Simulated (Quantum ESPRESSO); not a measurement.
## Band-structure run of I (part 1 of 2)

The run: band-structure run of I (Cmce, 4 atoms in the cell). Method and program: Kohn-Sham DFT of a periodic cell, PBEsol, spin-orbit coupling, PseudoDojo 0.4 FR PBEsol standard, no spin polarisation (Quantum ESPRESSO 7.5).

The structure derives from an entry of the Crystallography Open Database.

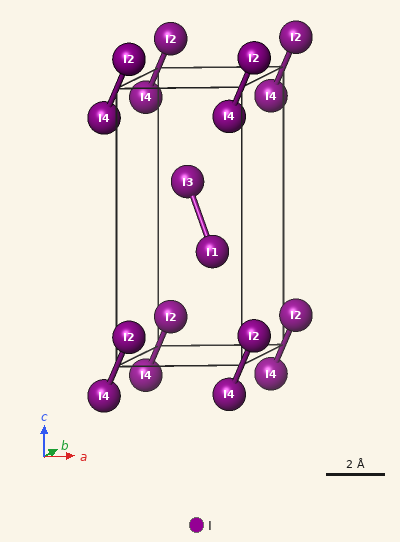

The input geometry (ball-and-stick view of the cell of the calculation, seen slightly off an axis; atoms are numbered from 1 in the order of the input). An atom can appear more than once, as a periodic image. Near neighbours in the periodic cell (some may lie outside the picture): I has 1 I at 2.68 Å.

The input
```
&CONTROL
  calculation = 'scf'
  prefix = 'pwscf'
  outdir = './tmp'
  pseudo_dir = './pseudo'
  tprnfor = .true.
  tstress = .true.
  disk_io = 'low'
/
&SYSTEM
  ibrav = 0
  nat = 4
  ntyp = 1
  ecutwfc = 70
  nbnd = 42
  occupations = 'smearing'
  smearing = 'fd'
  degauss = 0.00367493
  noncolin = .true.
  lspinorb = .true.
/
&ELECTRONS
  conv_thr = 8d-10
  electron_maxstep = 120
  mixing_beta = 0.5
/
ATOMIC_SPECIES
I    126.9045 I.upf
CELL_PARAMETERS angstrom
   3.6350350000   -2.3950200000    0.0000000000
   3.6350350000    2.3950200000    0.0000000000
   0.0000000000    0.0000000000    9.7934400000
ATOMIC_POSITIONS angstrom
I      3.6350350000   -0.7151529720    3.7645983360
I      3.6350350000    1.6798670280    1.1321216640
I      3.6350350000    0.7151529720    6.0288416640
I      3.6350350000   -1.6798670280    8.6613183360
K_POINTS automatic
7 7 3 0 0 0
```

File bands.in
```
&CONTROL
  calculation = 'bands'
  prefix = 'pwscf'
  outdir = './tmp'
  pseudo_dir = './pseudo'
  disk_io = 'low'
  verbosity = 'high'
/
&SYSTEM
  ibrav = 0
  nat = 4
  ntyp = 1
  ecutwfc = 70
  nbnd = 42
  occupations = 'smearing'
  smearing = 'fd'
  degauss = 0.00367493
  noncolin = .true.
  lspinorb = .true.
/
&ELECTRONS
  conv_thr = 1d-08
  electron_maxstep = 120
  mixing_beta = 0.5
  diago_full_acc = .true.
/
ATOMIC_SPECIES
I    126.9045 I.upf
CELL_PARAMETERS angstrom
   3.6350350000   -2.3950200000    0.0000000000
   3.6350350000    2.3950200000    0.0000000000
   0.0000000000    0.0000000000    9.7934400000
ATOMIC_POSITIONS angstrom
I      3.6350350000   -0.7151529720    3.7645983360
I      3.6350350000    1.6798670280    1.1321216640
I      3.6350350000    0.7151529720    6.0288416640
I      3.6350350000   -1.6798670280    8.6613183360
K_POINTS crystal
60
 0.0000000000  0.0000000000  0.0000000000 1
 0.0512182609 -0.0512182609  0.0000000000 1
 0.1024365217 -0.1024365217  0.0000000000 1
 0.1536547826 -0.1536547826  0.0000000000 1
 0.2048730435 -0.2048730435  0.0000000000 1
 0.2560913044 -0.2560913044  0.0000000000 1
 0.3073095652 -0.3073095652  0.0000000000 1
 0.3585278261 -0.3585278261  0.0000000000 1
 0.2688958696 -0.3938958696  0.0000000000 1
 0.1792639131 -0.4292639131  0.0000000000 1
 0.0896319565 -0.4646319565  0.0000000000 1
 0.0000000000 -0.5000000000  0.0000000000 1
 0.0000000000 -0.5000000000 -0.2500000000 1
 0.0000000000 -0.5000000000 -0.5000000000 1
 0.0896319565 -0.4646319565 -0.5000000000 1
 0.1792639131 -0.4292639131 -0.5000000000 1
 0.2688958696 -0.3938958696 -0.5000000000 1
 0.3585278261 -0.3585278261 -0.5000000000 1
 0.3137118478 -0.3137118478 -0.5000000000 1
 0.2688958696 -0.2688958696 -0.5000000000 1
 0.2240798913 -0.2240798913 -0.5000000000 1
 0.1792639131 -0.1792639131 -0.5000000000 1
 0.1344479348 -0.1344479348 -0.5000000000 1
 0.0896319565 -0.0896319565 -0.5000000000 1
 0.0448159783 -0.0448159783 -0.5000000000 1
 0.0000000000  0.0000000000 -0.5000000000 1
 0.0000000000  0.0000000000 -0.2500000000 1
 0.0000000000  0.0000000000  0.0000000000 1
-0.0625000000 -0.0625000000  0.0000000000 1
-0.1250000000 -0.1250000000  0.0000000000 1
-0.1875000000 -0.1875000000  0.0000000000 1
-0.2500000000 -0.2500000000  0.0000000000 1
-0.3125000000 -0.3125000000  0.0000000000 1
-0.3750000000 -0.3750000000  0.0000000000 1
-0.4375000000 -0.4375000000  0.0000000000 1
-0.5000000000 -0.5000000000  0.0000000000 1
-0.4528426087 -0.5471573913  0.0000000000 1
-0.4056852174 -0.5943147826  0.0000000000 1
-0.3585278261 -0.6414721739  0.0000000000 1
-0.3585278261 -0.6414721739 -0.1666666667 1
-0.3585278261 -0.6414721739 -0.3333333333 1
-0.3585278261 -0.6414721739 -0.5000000000 1
-0.3938958696 -0.6061041304 -0.5000000000 1
-0.4292639131 -0.5707360869 -0.5000000000 1
-0.4646319565 -0.5353680435 -0.5000000000 1
-0.5000000000 -0.5000000000 -0.5000000000 1
-0.5000000000 -0.5000000000 -0.3333333333 1
-0.5000000000 -0.5000000000 -0.1666666667 1
-0.5000000000 -0.5000000000  0.0000000000 1
 0.0000000000  0.0000000000 -0.5000000000 1
-0.0500000000 -0.0500000000 -0.5000000000 1
-0.1000000000 -0.1000000000 -0.5000000000 1
-0.1500000000 -0.1500000000 -0.5000000000 1
-0.2000000000 -0.2000000000 -0.5000000000 1
-0.2500000000 -0.2500000000 -0.5000000000 1
-0.3000000000 -0.3000000000 -0.5000000000 1
-0.3500000000 -0.3500000000 -0.5000000000 1
-0.4000000000 -0.4000000000 -0.5000000000 1
-0.4500000000 -0.4500000000 -0.5000000000 1
-0.5000000000 -0.5000000000 -0.5000000000 1
```

Launch command:
```bash
OMP_NUM_THREADS=1 pw.x -in pw.in > pw.out
OMP_NUM_THREADS=1 pw.x -in bands.in > bands.out
```

The program's output
```
This program is part of the open-source Quantum ESPRESSO suite
     for quantum simulation of materials; please cite
         "P. Giannozzi et al., J. Phys.:Condens. Matter 21 395502 (2009);
         "P. Giannozzi et al., J. Phys.:Condens. Matter 29 465901 (2017);
         "P. Giannozzi et al., J. Chem. Phys. 152 154105 (2020);
          URL
     in publications or presentations arising from this work. More details at

     Message from routine setup:
     using ibrav=0 with symmetry is DISCOURAGED, use correct ibrav instead

     G-vector sticks info
     --------------------
     sticks:   dense  smooth     PW     G-vecs:    dense   smooth      PW
     Sum        1381    1381    395                90923    90923   14015

     Using Slab Decomposition

     bravais-lattice index     =            0
     lattice parameter (alat)  =       8.2262  a.u.
     unit-cell volume          =    1150.7463 (a.u.)^3
     number of atoms/cell      =            4
     number of atomic types    =            1
     number of electrons       =        28.00
     number of Kohn-Sham states=           42
     kinetic-energy cutoff     =      70.0000  Ry
     charge density cutoff     =     280.0000  Ry
     scf convergence threshold =      8.0E-10
     mixing beta               =       0.5000
     number of iterations used =            8  plain     mixing
     Exchange-correlation= PBESOL
                           (   1   4  10   8   0   0   0)
     Non magnetic calculation with spin-orbit

     celldm(1)=   8.226193  celldm(2)=   0.000000  celldm(3)=   0.000000
     celldm(4)=   0.000000  celldm(5)=   0.000000  celldm(6)=   0.000000

     crystal axes: (cart. coord. in units of alat)
               a(1) = (   0.835042  -0.550185   0.000000 )
               a(2) = (   0.835042   0.550185   0.000000 )
               a(3) = (   0.000000   0.000000   2.249755 )

     reciprocal axes: (cart. coord. in units 2 pi/alat)
               b(1) = (  0.598772 -0.908784  0.000000 )
               b(2) = (  0.598772  0.908784 -0.000000 )
               b(3) = ( -0.000000  0.000000  0.444493 )

     PseudoPot. # 1 for I  read from file:
     I.upf
     Pseudo is Norm-conserving + core correction, Zval =  7.0
     Generated using ONCVPSP code by D. R. Hamann
     Using radial grid of 1210 points, 10 beta functions with:
                l(1) =   0
                l(2) =   0
                l(3) =   1
                l(4) =   1
                l(5) =   1
                l(6) =   1
                l(7) =   2
                l(8) =   2
                l(9) =   2
               l(10) =   2

     atomic species   valence    mass     pseudopotential
     I                 7.00   126.90450     I ( 1.00)

      8 Sym. Ops., with inversion, found ( 4 have fractional translation)

   Cartesian axes

     site n.     atom                  positions (alat units)
         1        I      tau(   1) = (   0.8350425  -0.1642854   0.8648059  )
         2        I      tau(   2) = (   0.8350425   0.3859001   0.2600717  )
         3        I      tau(   3) = (   0.8350425   0.1642854   1.3849492  )
         4        I      tau(   4) = (   0.8350425  -0.3859001   1.9896834  )

     number of k points=    32  Fermi-Dirac smearing, width (Ry)=  0.0037
                       cart. coord. in units 2pi/alat
        k(    1) = (   0.0000000   0.0000000   0.0000000), wk =   0.0068027
        k(    2) = (   0.0000000   0.0000000   0.1481643), wk =   0.0136054
        k(    3) = (   0.0855388   0.1298263   0.0000000), wk =   0.0272109
        k(    4) = (   0.0855388   0.1298263   0.1481643), wk =   0.0544218
        k(    5) = (   0.1710777   0.2596527   0.0000000), wk =   0.0272109
        k(    6) = (   0.1710777   0.2596527   0.1481643), wk =   0.0544218
        k(    7) = (   0.2566165   0.3894790   0.0000000), wk =   0.0272109
        k(    8) = (   0.2566165   0.3894790   0.1481643), wk =   0.0544218
        k(    9) = (   0.1710777   0.0000000   0.0000000), wk =   0.0136054
        k(   10) = (   0.1710777   0.0000000   0.1481643), wk =   0.0272109
        k(   11) = (   0.2566165   0.1298263   0.0000000), wk =   0.0272109
        k(   12) = (   0.2566165   0.1298263   0.1481643), wk =   0.0544218
        k(   13) = (   0.3421554   0.2596527   0.0000000), wk =   0.0272109
        k(   14) = (   0.3421554   0.2596527   0.1481643), wk =   0.0544218
        k(   15) = (  -0.1710777  -0.5193054   0.0000000), wk =   0.0272109
        k(   16) = (  -0.1710777  -0.5193054   0.1481643), wk =   0.0544218
        k(   17) = (  -0.0855388  -0.3894790   0.0000000), wk =   0.0272109
        k(   18) = (  -0.0855388  -0.3894790   0.1481643), wk =   0.0544218
        k(   19) = (  -0.0000000  -0.2596527   0.0000000), wk =   0.0136054
        k(   20) = (  -0.0000000  -0.2596527   0.1481643), wk =   0.0272109
        k(   21) = (   0.3421554   0.0000000   0.0000000), wk =   0.0136054
        k(   22) = (   0.3421554   0.0000000   0.1481643), wk =   0.0272109
        k(   23) = (   0.4276942   0.1298263   0.0000000), wk =   0.0272109
        k(   24) = (   0.4276942   0.1298263   0.1481643), wk =   0.0544218
        k(   25) = (  -0.0855388  -0.6491317   0.0000000), wk =   0.0272109
        k(   26) = (  -0.0855388  -0.6491317   0.1481643), wk =   0.0544218
        k(   27) = (   0.0000000  -0.5193054   0.0000000), wk =   0.0136054
        k(   28) = (   0.0000000  -0.5193054   0.1481643), wk =   0.0272109
        k(   29) = (   0.5132331   0.0000000   0.0000000), wk =   0.0136054
        k(   30) = (   0.5132331   0.0000000   0.1481643), wk =   0.0272109
        k(   31) = (  -0.0000000  -0.7789581   0.0000000), wk =   0.0136054
        k(   32) = (  -0.0000000  -0.7789581   0.1481643), wk =   0.0272109

     Dense  grid:    90923 G-vectors     FFT dimensions: (  48,  48, 100)

     Initial potential from superposition of free atoms

     starting charge      27.9997, renormalised to      28.0000
     Starting wfcs are   32 randomized atomic wfcs +   10 random wfcs

     Self-consistent Calculation

     iteration #  1     ecut=    70.00 Ry     beta= 0.50
     Davidson diagonalization with overlap
     ethr =  1.00E-02,  avg # of iterations =  7.3

     Threshold (ethr) on eigenvalues was too large:
     Diagonalizing with lowered threshold

     Davidson diagonalization with overlap
     ethr =  1.98E-04,  avg # of iterations =  7.2

     total energy              =    -103.66466189 Ry
     estimated scf accuracy    <       0.05201681 Ry

     iteration #  2     ecut=    70.00 Ry     beta= 0.50
     Davidson diagonalization with overlap
     ethr =  1.86E-04,  avg # of iterations =  1.0

     total energy              =    -103.66568179 Ry
     estimated scf accuracy    <       0.00584849 Ry

     iteration #  3     ecut=    70.00 Ry     beta= 0.50
     Davidson diagonalization with overlap
     c_bands:  2 eigenvalues not converged
     ethr =  2.09E-05,  avg # of iterations =  8.4

     total energy              =    -103.66630658 Ry
     estimated scf accuracy    <       0.00014401 Ry

     iteration #  4     ecut=    70.00 Ry     beta= 0.50
     Davidson diagonalization with overlap
     c_bands:  1 eigenvalues not converged
     c_bands:  1 eigenvalues not converged
     ethr =  5.14E-07,  avg # of iterations =  8.7

     total energy              =    -103.66633147 Ry
     estimated scf accuracy    <       0.00001749 Ry

     iteration #  5     ecut=    70.00 Ry     beta= 0.50
     Davidson diagonalization with overlap
     ethr =  6.25E-08,  avg # of iterations =  1.8

     total energy              =    -103.66633294 Ry
     estimated scf accuracy    <       0.00000071 Ry

     iteration #  6     ecut=    70.00 Ry     beta= 0.50
     Davidson diagonalization with overlap
     ethr =  2.54E-09,  avg # of iterations =  2.2

     total energy              =    -103.66633306 Ry
     estimated scf accuracy    <       0.00000004 Ry

     iteration #  7     ecut=    70.00 Ry     beta= 0.50
     Davidson diagonalization with overlap
     ethr =  1.58E-10,  avg # of iterations =  2.2

     total energy              =    -103.66633307 Ry
     estimated scf accuracy    <          3.2E-09 Ry

     iteration #  8     ecut=    70.00 Ry     beta= 0.50
     Davidson diagonalization with overlap
     ethr =  1.13E-11,  avg # of iterations =  2.1

     End of self-consistent calculation

          k = 0.0000 0.0000 0.0000 ( 11303 PWs)   bands (ev):

   -10.7897 -10.7897 -10.3304 -10.3304  -8.7061  -8.7061  -7.7472  -7.7472
    -1.8430  -1.8430  -0.4851  -0.4851   0.6751   0.6751   0.9842   0.9842
     1.5572   1.5572   1.6690   1.6690   1.8634   1.8634   2.2045   2.2045
     2.9156   2.9156   2.9788   2.9788   4.1791   4.1791   5.1189   5.1189
     7.9390   7.9390   7.9925   7.9925   8.1622   8.1622   9.7703   9.7703
    10.0838  10.0838

          k = 0.0000 0.0000 0.1482 ( 11349 PWs)   bands (ev):

   -10.6999 -10.6999 -10.4782 -10.4782  -8.4460  -8.4460  -7.9761  -7.9761
    -1.5546  -1.5546  -0.9162  -0.9162   0.9198   0.9198   1.0954   1.0954
     1.5015   1.5015   1.6731   1.6731   1.9005   1.9005   2.0648   2.0648
     2.9033   2.9033   2.9361   2.9361   4.2891   4.2891   4.7457   4.7457
     8.2328   8.2328   8.3933   8.3933   8.4730   8.4730   9.4785   9.4785
     9.7873   9.7873

          k = 0.0855 0.1298 0.0000 ( 11343 PWs)   bands (ev):

   -10.7271 -10.7271 -10.3051 -10.3051  -8.6570  -8.6570  -7.7979  -7.7979
    -1.8301  -1.8301  -0.6452  -0.6452   0.3338   0.3338   0.6717   0.6717
     1.3703   1.3703   1.5811   1.5811   1.9155   1.9155   2.4024   2.4024
     2.8293   2.8293   2.9459   2.9459   4.1706   4.1706   4.9671   4.9671
     8.2696   8.2696   8.3844   8.3844   8.6821   8.6821   9.7341   9.7341
     9.8278   9.8279

          k = 0.0855 0.1298 0.1482 ( 11357 PWs)   bands (ev):

   -10.6430 -10.6430 -10.4383 -10.4383  -8.4241  -8.4241  -8.0019  -8.0019
    -1.5887  -1.5887  -1.0354  -1.0354   0.5402   0.5402   0.8328   0.8328
     1.4534   1.4534   1.5966   1.5966   1.7804   1.7804   2.1411   2.1411
     2.7682   2.7682   2.8940   2.8940   4.4511   4.4511   4.8426   4.8426
     8.4128   8.4128   8.5847   8.5847   8.9278   8.9278   9.5144   9.5144
     9.9865   9.9865

          k = 0.1711 0.2597 0.0000 ( 11358 PWs)   bands (ev):

   -10.5654 -10.5654 -10.2590 -10.2590  -8.5254  -8.5254  -7.9408  -7.9408
    -1.8343  -1.8343  -1.1098  -1.1098  -0.0386  -0.0386   0.3173   0.3173
     1.1193   1.1193   1.3377   1.3377   1.8043   1.8043   2.2175   2.2175
     2.6174   2.6174   2.7665   2.7665   4.5528   4.5528   4.9263   4.9263
     8.5540   8.5540   8.5721   8.5721   9.2992   9.2992   9.7248   9.7248
    10.1946  10.1946

          k = 0.1711 0.2597 0.1482 ( 11370 PWs)   bands (ev):

   -10.5005 -10.5005 -10.3498 -10.3498  -8.3693  -8.3693  -8.0798  -8.0798
    -1.6575  -1.6575  -1.2587  -1.2587  -0.1478  -0.1478   0.2880   0.2880
     1.2395   1.2395   1.3452   1.3452   1.7613   1.7613   2.1896   2.1896
     2.5865   2.5865   2.9133   2.9133   4.5473   4.5473   4.9165   4.9165
     8.6814   8.6814   8.7186   8.7186   9.4498   9.4498   9.5150   9.5150
    10.0540  10.0540

          k = 0.2566 0.3895 0.0000 ( 11358 PWs)   bands (ev):

   -10.3802 -10.3802 -10.2660 -10.2660  -8.3445  -8.3445  -8.1398  -8.1398
    -1.8218  -1.8218  -1.5928  -1.5928  -0.0630  -0.0630   0.1052   0.1052
     1.0748   1.0748   1.2194   1.2194   1.5479   1.5479   1.7550   1.7550
     2.4923   2.4923   2.5662   2.5662   4.9949   4.9949   5.0803   5.0803
     8.2031   8.2031   8.2085   8.2085  10.1130  10.1130  10.1481  10.1481
    10.7284  10.7285
```

The PBEsol band structure with spin-orbit coupling behind this (4 atoms in its input) needed 22 min on one thread of Intel Xeon at 2.6 GHz (Ice Lake). The host was shared, so the time is rough.
